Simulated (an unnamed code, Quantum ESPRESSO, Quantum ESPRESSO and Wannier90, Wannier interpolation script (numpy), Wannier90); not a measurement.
## Spin Hall response of RuN

Wanted: a Wannier model of RuN with spin–orbit coupling and its spin Hall conductivity.

Calculated with Quantum ESPRESSO and Wannier90; PBE, plane waves, spinors with spin–orbit coupling; Wannier interpolation.

## 1. The structure

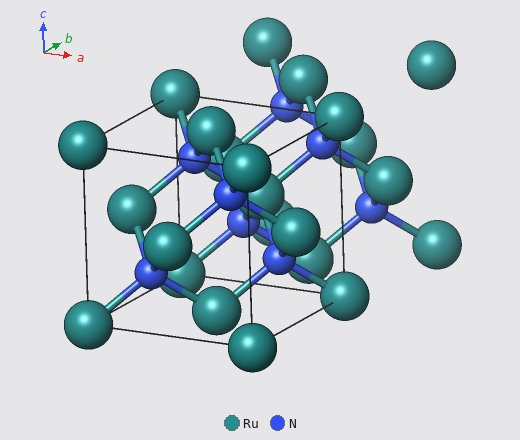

The cell as given, slightly off an axis (ruthenium teal, nitrogen blue). 1×2×1 cells are drawn. This picture shows the conventional cell, with its axes. Bonds to atoms that aren't drawn are left out. Some periodic images of atoms are drawn too.

The cell is taken from the Materials Project. The cell comes from a database of computed structures and need not be a phase that has been made.

## 2. Self-consistent run

Without spin–orbit coupling the spin Hall conductivity of a non-magnetic crystal vanishes, so the run uses two-component states. It also sets the energy scale for the windows of the Wannier step.

Contents of scf.in:

```
&control
  calculation = 'scf', prefix = 'w', outdir = './tmp', pseudo_dir = './pseudo'
/
&system
  ibrav = 0, nat = 2, ntyp = 2
  ecutwfc = 71
  occupations = 'smearing', smearing = 'fd', degauss = 0.003675
  nbnd = 31
  noncolin = .true., lspinorb = .true.
/
&electrons
  conv_thr = 1e-09, mixing_beta = 0.4, mixing_mode = 'plain', electron_maxstep = 100
/
CELL_PARAMETERS angstrom
 0.00000000 2.28213700 2.28213700
 2.28213700 0.00000000 2.28213700
 2.28213700 2.28213700 0.00000000
ATOMIC_SPECIES
 Ru 1.0 Ru.upf
 N 1.0 N.upf
ATOMIC_POSITIONS crystal
 Ru 0.00000000 0.00000000 0.00000000
 N 0.75000000 0.75000000 0.75000000
K_POINTS automatic
 8 8 8 0 0 0
```

The run is started by

```console
$ OMP_NUM_THREADS=1 mpirun -n 2 pw.x -nk 2 -in scf.in > scf.out
```

Log:

```text
[excerpt: banner, timings and solver notes left out]
Program PWSCF v.7.5 starts
     bravais-lattice index     =            0
     lattice parameter (alat)  =       6.0990  a.u.
     unit-cell volume          =     160.4175 (a.u.)^3
     number of atoms/cell      =            2
     number of atomic types    =            2
     number of electrons       =        21.00
     number of Kohn-Sham states=           31
     kinetic-energy cutoff     =      71.0000  Ry
     charge density cutoff     =     284.0000  Ry
     scf convergence threshold =      1.0E-09
     mixing beta               =       0.4000
     number of iterations used =            8  plain     mixing
     Exchange-correlation= PBE
                           (   1   4   3   4   0   0   0)
     Non magnetic calculation with spin-orbit
     celldm(1)=   6.098957  celldm(2)=   0.000000  celldm(3)=   0.000000
     celldm(4)=   0.000000  celldm(5)=   0.000000  celldm(6)=   0.000000
     crystal axes: (cart. coord. in units of alat)
               a(1) = (   0.000000   0.707107   0.707107 )
               a(2) = (   0.707107   0.000000   0.707107 )
               a(3) = (   0.707107   0.707107   0.000000 )
     reciprocal axes: (cart. coord. in units 2 pi/alat)
               b(1) = ( -0.707107  0.707107  0.707107 )
               b(2) = (  0.707107 -0.707107  0.707107 )
               b(3) = (  0.707107  0.707107 -0.707107 )
     PseudoPot. # 1 for Ru read from file:
     ./pseudo/Ru.upf
     Pseudo is Norm-conserving + core correction, Zval = 16.0
     Generated using ONCVPSP code by D. R. Hamann
     PseudoPot. # 2 for N  read from file:
     ./pseudo/N.upf
     Pseudo is Norm-conserving + core correction, Zval =  5.0
     Generated using ONCVPSP code by D. R. Hamann
     atomic species   valence    mass     pseudopotential
     Ru               16.00     1.00000     Ru( 1.00)
     N                 5.00     1.00000     N ( 1.00)
     24 Sym. Ops. (no inversion) found
   Cartesian axes
     site n.     atom                  positions (alat units)
         1        Ru     tau(   1) = (   0.0000000   0.0000000   0.0000000  )
         2        N      tau(   2) = (   1.0606602   1.0606602   1.0606602  )
     number of k points=    29  Fermi-Dirac smearing, width (Ry)=  0.0037
                       cart. coord. in units 2pi/alat
        k(    1) = (   0.0000000   0.0000000   0.0000000), wk =   0.0019531
        k(    2) = (   0.0883883   0.0883883  -0.0883883), wk =   0.0156250
[... cut ...]
    13.7491  13.7934  15.2000  15.3313  16.3419  16.3897  17.5846  17.7053
    18.7680  18.9613  23.9522  24.0074  27.8082  27.8496  29.3603
          k =-0.0884-0.4419 0.6187 (  1621 PWs)   bands (ev):
   -56.8421 -56.8421 -29.2733 -29.2552 -25.9548 -25.9183 -25.8763 -25.8664
     0.7390   0.8175   9.3045   9.3427  10.7088  10.7426  11.4678  11.5198
    13.4732  13.5832  14.8199  15.0045  15.9135  16.0003  17.3927  17.5865
    18.5299  18.7526  25.5630  25.5969  27.0177  27.0940  28.8827
          k = 0.0000-0.3536 0.5303 (  1616 PWs)   bands (ev):
   -56.8429 -56.8429 -29.2701 -29.2514 -25.9516 -25.9108 -25.8739 -25.8603
     0.6989   0.7800   9.5568   9.6107  10.3354  10.3819  11.2348  11.3046
    13.6250  13.7760  14.6040  14.7608  16.3444  16.3956  17.3431  17.5442
    18.8531  19.0367  25.5297  25.5812  26.4216  26.4685  28.5323
          k =-0.7071 0.1768-0.0000 (  1628 PWs)   bands (ev):
   -56.8413 -56.8413 -29.2749 -29.2607 -25.9587 -25.9344 -25.8716 -25.8692
     0.7853   0.8473   8.9170   8.9388  11.3099  11.3361  11.5989  11.5991
    13.5675  13.6390  14.9279  15.1517  15.9757  16.0062  17.0554  17.1082
    18.0554  18.2857  25.5435  25.5684  27.7742  27.8272  29.2674
          k =-0.7071 0.3536 0.0000 (  1628 PWs)   bands (ev):
   -56.8413 -56.8413 -29.2777 -29.2576 -25.9555 -25.9097 -25.8928 -25.8778
     0.7732   0.8608   9.4219   9.4714  10.8006  10.8097  11.5622  11.5634
    13.5428  13.6468  14.4208  14.6489  15.9505  15.9795  17.1327  17.2157
    18.6175  18.8590  26.2555  26.2591  27.6607  27.7404  28.8229
     the Fermi energy is    16.2985 ev
!    total energy              =    -222.86138163 Ry
     estimated scf accuracy    <          6.4E-10 Ry
     smearing contrib. (-TS)   =      -0.00100493 Ry
     internal energy E=F+TS    =    -222.86037671 Ry
     The total energy is F=E-TS. E is the sum of the following terms:
     one-electron contribution =     -61.31799727 Ry
     hartree contribution      =      42.86274359 Ry
     xc contribution           =     -40.15949057 Ry
     ewald contribution        =    -164.24563246 Ry
     convergence has been achieved in   9 iterations
     XML data file, charge density, pseudopotentials, collected wavefunctions
     Called by init_run:
     Called by electrons:
     Called by c_bands:
     Called by *egterg:
     Called by h_psi:
                                        0.00s GPU  (     541 calls)
     General routines
     Parallel routines
=------------------------------------------------------------------------------=
   JOB DONE.
=------------------------------------------------------------------------------=
=------------------------------------------------------------------------------=
   JOB DONE.
=------------------------------------------------------------------------------=
```

It took 23 s on 2 MPI ranks of Arm Neoverse V2, shared host; 46 s of CPU time.

Read from the output:

| Property | Result |
| --- | --- |
| Fermi energy | 16.30 eV |

The run, held to time reversal, converged; its Fermi energy lies at 16.30 eV on this program's zero.

## 3. States along a path

A path that lies mostly off the mesh serves as the test of the interpolation.

Contents of bands.in:

```
&control
  calculation = 'bands', prefix = 'w', outdir = './tmp', pseudo_dir = './pseudo', verbosity = 'low'
/
&system
  ibrav = 0, nat = 2, ntyp = 2
  ecutwfc = 71
  occupations = 'smearing', smearing = 'fd', degauss = 0.003675
  nbnd = 31
  noncolin = .true., lspinorb = .true.
/
&electrons
  conv_thr = 1e-09, mixing_beta = 0.4, mixing_mode = 'plain', electron_maxstep = 100, diago_full_acc = .true.
/
CELL_PARAMETERS angstrom
 0.00000000 2.28213700 2.28213700
 2.28213700 0.00000000 2.28213700
 2.28213700 2.28213700 0.00000000
ATOMIC_SPECIES
 Ru 1.0 Ru.upf
 N 1.0 N.upf
ATOMIC_POSITIONS crystal
 Ru 0.00000000 0.00000000 0.00000000
 N 0.75000000 0.75000000 0.75000000
K_POINTS crystal_b
6
 0.00000000 0.00000000 0.00000000 10
 -0.50000000 -0.50000000 0.00000000 10
 -0.37500000 -0.37500000 0.25000000 10
 -0.37500000 0.00000000 0.37500000 10
 0.00000000 0.00000000 0.00000000 10
 0.00000000 0.00000000 0.50000000 10
```

The run is started by

```console
$ OMP_NUM_THREADS=1 mpirun -n 2 pw.x -nk 2 -in bands.in > bands.out
```

Log:

```text
[excerpt: banner, timings and solver notes left out]
[banner, memory and clock lines left out]
     bravais-lattice index     =            0
     lattice parameter (alat)  =       6.0990  a.u.
     unit-cell volume          =     160.4175 (a.u.)^3
     number of atoms/cell      =            2
     number of atomic types    =            2
     number of electrons       =        21.00
     number of Kohn-Sham states=           31
     kinetic-energy cutoff     =      71.0000  Ry
     charge density cutoff     =     284.0000  Ry
     Exchange-correlation= PBE
[...]
15.0188  15.0188  15.1532  15.2087  15.7665  15.7665  18.9159  18.9723
    19.0213  19.0213  22.6909  22.6909  25.1608  25.1608  31.9784
          k = 0.3536 0.3536-0.3536 (  1622 PWs)   bands (ev):
   -56.8471 -56.8471 -29.2452 -29.2452 -25.9401 -25.9401 -25.8103 -25.8103
     0.5260   0.5260   9.9678   9.9678   9.9834   9.9834  10.0705  10.0705
    15.0565  15.0565  15.2411  15.2411  15.6204  15.6204  18.8511  18.8511
    18.9308  18.9308  22.7481  22.7481  25.2027  25.2027  31.9799
     XML data file, pseudopotentials, collected wavefunctions
                                        0.00s GPU  (    1243 calls)
                                        0.00s GPU  (    1243 calls)
```

Wall time 33 s (2 MPI ranks).

## 4. Non-self-consistent run

This interface needs every point of a uniform mesh, without symmetry, and many empty states for the outer window.

Contents of nscf.in:

```
&control
  calculation = 'nscf', prefix = 'w', outdir = './tmp', pseudo_dir = './pseudo', verbosity = 'low'
/
&system
  ibrav = 0, nat = 2, ntyp = 2
  ecutwfc = 71
  occupations = 'smearing', smearing = 'fd', degauss = 0.003675
  nbnd = 40
  noncolin = .true., lspinorb = .true.
  nosym = .true., noinv = .true.
/
&electrons
  conv_thr = 1e-09, mixing_beta = 0.4, mixing_mode = 'plain', electron_maxstep = 100, diago_full_acc = .true.
/
CELL_PARAMETERS angstrom
 0.00000000 2.28213700 2.28213700
 2.28213700 0.00000000 2.28213700
 2.28213700 2.28213700 0.00000000
ATOMIC_SPECIES
 Ru 1.0 Ru.upf
 N 1.0 N.upf
ATOMIC_POSITIONS crystal
 Ru 0.00000000 0.00000000 0.00000000
 N 0.75000000 0.75000000 0.75000000
K_POINTS crystal
125
 0.0000000000 0.0000000000 0.0000000000 0.00800000
 0.0000000000 0.0000000000 0.2000000000 0.00800000
 0.0000000000 0.0000000000 0.4000000000 0.00800000
 ... (the rest of the uniform mesh)
```

The run is started by

```console
$ OMP_NUM_THREADS=1 mpirun -n 2 pw.x -nk 2 -in nscf.in > nscf.out
```

Log:

```text
[excerpt: banner, timings and solver notes left out]
[banner, memory and clock lines left out]
     bravais-lattice index     =            0
     lattice parameter (alat)  =       6.0990  a.u.
     unit-cell volume          =     160.4175 (a.u.)^3
     number of atoms/cell      =            2
     number of atomic types    =            2
     number of electrons       =        21.00
     number of Kohn-Sham states=           40
     kinetic-energy cutoff     =      71.0000  Ry
     charge density cutoff     =     284.0000  Ry
[...]
Dense  grid:    12939 G-vectors     FFT dimensions: (  36,  36,  36)
     The potential is recalculated from file :
     ./tmp/w.save/charge-density
     Starting wfcs are   28 randomized atomic wfcs +   12 random wfcs
     Band Structure Calculation
     End of band structure calculation
     Number of k-points >= 100: set verbosity='high' to print the bands.
     the Fermi energy is    16.2723 ev
     (compare with:    16.2985 eV, computed in scf)
     XML data file, pseudopotentials, collected wavefunctions
                                        0.00s GPU  (    2168 calls)
                                        0.00s GPU  (    2168 calls)
```

The job ended after 1.7 min (2 MPI ranks).

## 5. Overlaps, projections and spin matrices

Overlaps between neighbouring points give spreads and the position operator; the spin matrices serve the spin current.

Contents of pw2wan.in:

```
&inputpp
  outdir = './tmp', prefix = 'w', seedname = 'w'
  write_mmn = .true., write_amn = .true., write_spn = .true., spn_formatted = .true.
/
```

The run is started by

```console
$ OMP_NUM_THREADS=1 mpirun -n 2 pw2wannier90.x -in pw2wan.in > pw2wannier90.out
```

Log:

```text
[excerpt: banner, timings and solver notes left out]
[banner, memory and clock lines left out]
     Reading nscf_save data
     ./tmp/w.save/
     IMPORTANT: XC functional enforced from input :
     Exchange-correlation= PBE
                           (   1   4   3   4   0   0   0)
     Any further DFT definition will be discarded
     Please, verify this is what you really want
     Reading collected, re-writing distributed wavefunctions
      Spin CASE ( non-collinear )
  Wannier mode is: standalone
  -----------------
  *** Reading nnkp
  -----------------
[...]
0.000000    0.000000    0.000000  2  1  1    1.000000
[... cut ...]
  *** Compute  A projections
  Number of local k points =      125
  AMN calculated
  ---------------
  *** Compute  M
  ---------------
  Number of local k points =      125
  MMN calculated
  ------------------
  *** Compute  Spin
  ------------------
  Number of local k points =      125
  SPIN calculated
  *** Orbital terms are not computed
  *** SHC terms are not computed
  ----------------
  *** Write bands
  ----------------
  *** Plot info is not printed
  *** Parity info is not printed
  ------------
  *** Stop pp
  ------------
     Internal routines:
     Internal routines:
```

It took 29 s on 2 MPI ranks.

## 6. Subspace and localisation

Wannier90 first disentangles the subspace, then fixes the gauge.

Contents of w.win:

```
num_wann = 20
num_bands = 32
exclude_bands = 1-8
dis_win_max = 36.89
dis_froz_max = 19.3
dis_num_iter = 200
dis_conv_tol = 1e-7
dis_mix_ratio = 0.8
num_iter = 200
conv_tol = 1e-6
conv_window = 4
num_print_cycles = 50
guiding_centres = true
spinors = true
spn_formatted = true
write_u_matrices = true
begin projections
f=0.000000,0.000000,0.000000:s;d
f=0.750000,0.750000,0.750000:s;p
end projections
begin unit_cell_cart
ang
 0.00000000 2.28213700 2.28213700
 2.28213700 0.00000000 2.28213700
 2.28213700 2.28213700 0.00000000
end unit_cell_cart
begin atoms_frac
Ru 0.00000000 0.00000000 0.00000000
N 0.75000000 0.75000000 0.75000000
end atoms_frac
mp_grid = 5 5 5
begin kpoints
 0.0000000000 0.0000000000 0.0000000000
 0.0000000000 0.0000000000 0.2000000000
 0.0000000000 0.0000000000 0.4000000000
 ... (the rest of the uniform mesh)
end kpoints
```

The run is started by

```console
$ OMP_NUM_THREADS=1 mpirun -n 2 wannier90.x w > wannier90.out
```

Log:

```text
[excerpt: banners, tables of k-points and intermediate centres left out]
                                    SYSTEM
                                    ------
                              Lattice Vectors (Ang)
                    a_1     0.000000   2.282137   2.282137
                    a_2     2.282137   0.000000   2.282137
                    a_3     2.282137   2.282137   0.000000
                   Unit Cell Volume:      23.77142  (Ang^3)
                        Reciprocal-Space Vectors (Ang^-1)
                    b_1    -1.376601   1.376601   1.376601
                    b_2     1.376601  -1.376601   1.376601
                    b_3     1.376601   1.376601  -1.376601
 *----------------------------------------------------------------------------*
 |   Site       Fractional Coordinate          Cartesian Coordinate (Ang)     |
 +----------------------------------------------------------------------------+
 | ru   1   0.00000   0.00000   0.00000   |    0.00000   0.00000   0.00000    |
 | n    1   0.75000   0.75000   0.75000   |    3.42321   3.42321   3.42321    |
 *----------------------------------------------------------------------------*
                                ------------
                                K-POINT GRID
                                ------------
             Grid size =  5 x  5 x  5      Total points =  125
 *---------------------------------- MAIN ------------------------------------*
 |  Number of Wannier Functions               :                20             |
 |  Number of Objective Wannier Functions     :                20             |
 |  Number of input Bloch states              :                32             |
[... cut ...]
             <<< Disentanglement convergence criteria satisfied >>>
        Final Omega_I    16.58407305 (Ang^2)
 +----------------------------------------------------------------------------+
 Writing checkpoint file w.chk... done
 *------------------------------- WANNIERISE ---------------------------------*
[... further iterations ...]
 +--------------------------------------------------------------------+<-- CONV
 Initial State
      0     0.214E+02     0.0000000000       21.3530892667       0.92  <-- CONV
      1    -0.606E+00     0.3626166800       20.7472843568       0.96  <-- CONV
             <<<     Delta < 1.000E-06  over  4 iterations     >>>
             <<< Wannierisation convergence criteria satisfied >>>
 Final State
  WF centre and spread    1  (  0.000000, -0.000000,  0.000000 )     2.29942583
  WF centre and spread    2  (  0.000000, -0.000000,  0.000000 )     2.29942583
  WF centre and spread    3  (  0.000000, -0.000000,  0.000000 )     0.88580640
  WF centre and spread    4  (  0.000000, -0.000000,  0.000000 )     0.88580640
  WF centre and spread    5  (  0.000000,  0.000000,  0.000000 )     0.95562132
  WF centre and spread    6  (  0.000000,  0.000000,  0.000000 )     0.95562132
  WF centre and spread    7  ( -0.000000, -0.000000,  0.000000 )     0.95562132
  WF centre and spread    8  ( -0.000000, -0.000000,  0.000000 )     0.95562132
  WF centre and spread    9  ( -0.000000,  0.000000, -0.000000 )     0.88580470
  WF centre and spread   10  ( -0.000000, -0.000000,  0.000000 )     0.88580470
  WF centre and spread   11  (  0.000000, -0.000000, -0.000000 )     0.95561641
  WF centre and spread   12  (  0.000000, -0.000000, -0.000000 )     0.95561641
  WF centre and spread   13  (  3.423206,  3.423205,  3.423206 )     0.66206468
  WF centre and spread   14  (  3.423206,  3.423205,  3.423206 )     0.66206468
  WF centre and spread   15  (  3.423206,  3.423205,  3.423205 )     0.87866924
  WF centre and spread   16  (  3.423206,  3.423205,  3.423205 )     0.87866924
  WF centre and spread   17  (  3.423205,  3.423205,  3.423206 )     0.87867044
  WF centre and spread   18  (  3.423205,  3.423205,  3.423206 )     0.87867044
  WF centre and spread   19  (  3.423206,  3.423206,  3.423206 )     0.87867044
  WF centre and spread   20  (  3.423206,  3.423206,  3.423206 )     0.87867044
  Sum of centres and spreads ( 27.385644, 27.385644, 27.385644 )    20.47194155
         Spreads (Ang^2)       Omega I      =    16.584073051
        ================       Omega D      =     0.044686197
                               Omega OD     =     3.843182306
    Final Spread (Ang^2)       Omega Total  =    20.471941554
 Writing checkpoint file w.chk... done
 *---------------------------------------------------------------------------*
 |                               PLOTTING                                    |
 *---------------------------------------------------------------------------*
 *===========================================================================*
 *===========================================================================*
 All done: wannier90 exiting
```

Read from the output:

```yaml
gauge_invariant_spread: 16.58 Å²
diagonal_spread: 0.04469 Å²
off_diagonal_spread: 3.843 Å²
total_spread: 20.47 Å²
```

[end of part 1 of 3]

[Logs and program files are shortened in this print: banners, set-up blocks, solver, clock and traceback lines can be left out without a mark of their own.]

[Logs are printed without paths, hosts, clocks, repeated set-up lines and the standing remarks that a program may print on its own settings, such as how far it seeks lower states.]

[Hosts, paths, dates, database ids (printed as entryN), source tags and the programs' standing remarks are cut or masked in the printed files.]

[Where a cell is said to come from a database of computed structures, the database is the Materials Project.]

[Lattice constants of own cells that a recipe calls measured were typed without a cited source.]
